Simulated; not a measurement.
# CaIrO₃ seen along its three axes

CaIrO₃ (space group Cmcm, No. 63), a = 3.206 Å, b = 9.861 Å and c = 7.329 Å. The picture shows the structure after relaxing cell and atoms with PBE.

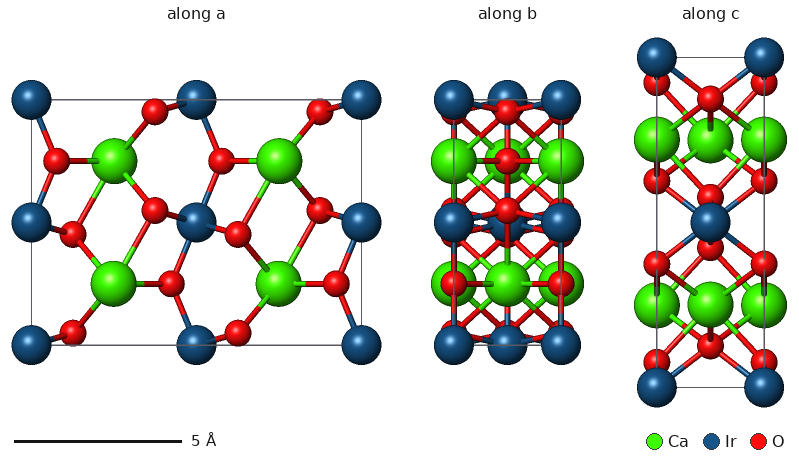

All three outlines are rectangles: b and c (9.86 by 7.33 Å) down a, a and c (3.21 by 7.33 Å) down b and a and b (3.21 by 9.86 Å) down c.

Atoms that lie behind one another merge in such a view: the 39 balls drawn show at 25 places down a, 27 places down b and 23 places down c.

Measured cost: 2.3 min on 8 threads of Arm Neoverse V1, shared host (cell relaxation, PBE, spin-polarised, CaIrO3, 10 atoms, k-mesh 10×10×4, cutoff 420 eV).
